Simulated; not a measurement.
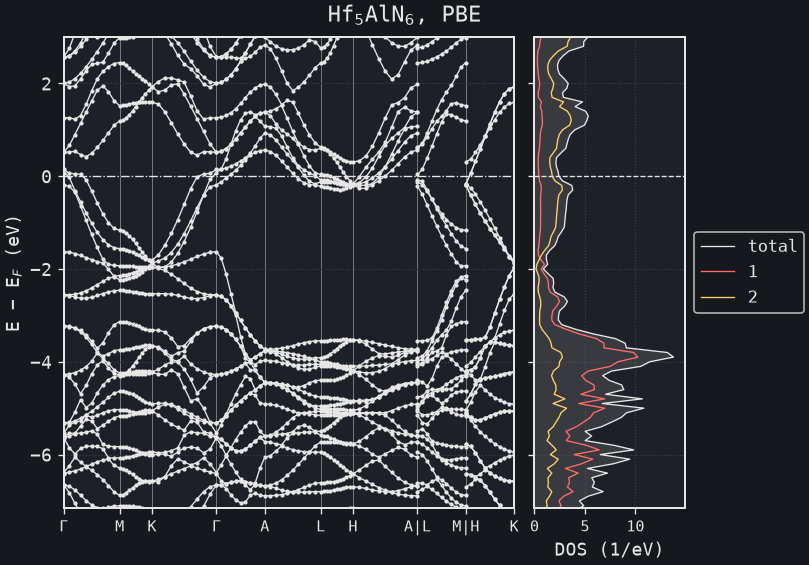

Band structure and density of states. Energies are counted from the Fermi level. The partial curves are projected on Löwdin-orthogonalised atomic shells.

The material is Hf₅AlN₆, space group P-62m (No. 189), 12 atoms in the cell.

Method: DFT PBE, scalar-relativistic, plane waves, PAW, no spin polarisation, 12×12×8 k mesh, 420 eV cutoff.

Question: The numbered curves are projections. Which is which? The candidates: Hf 5d, N 2p.

Answer: 1 is N 2p; 2 is Hf 5d.

Question: Metal, semiconductor or insulator?

Answer: A metal: 5 bands cross the Fermi level along this path.

The structure is an invented one, so it need not be a known or stable phase. The electron count is odd and the run has no spin polarisation, so a magnetic state may lie lower. Spin-orbit coupling is left out, which matters for Hf.

Run time: the PBE single point behind this (12 atoms in its input) took 15 min of wall time on one thread of Intel Xeon at 2.5 GHz (Skylake/Cascade Lake), with a peak memory of 1.7 GiB. The host was shared, so the time is rough. The program was a development build.
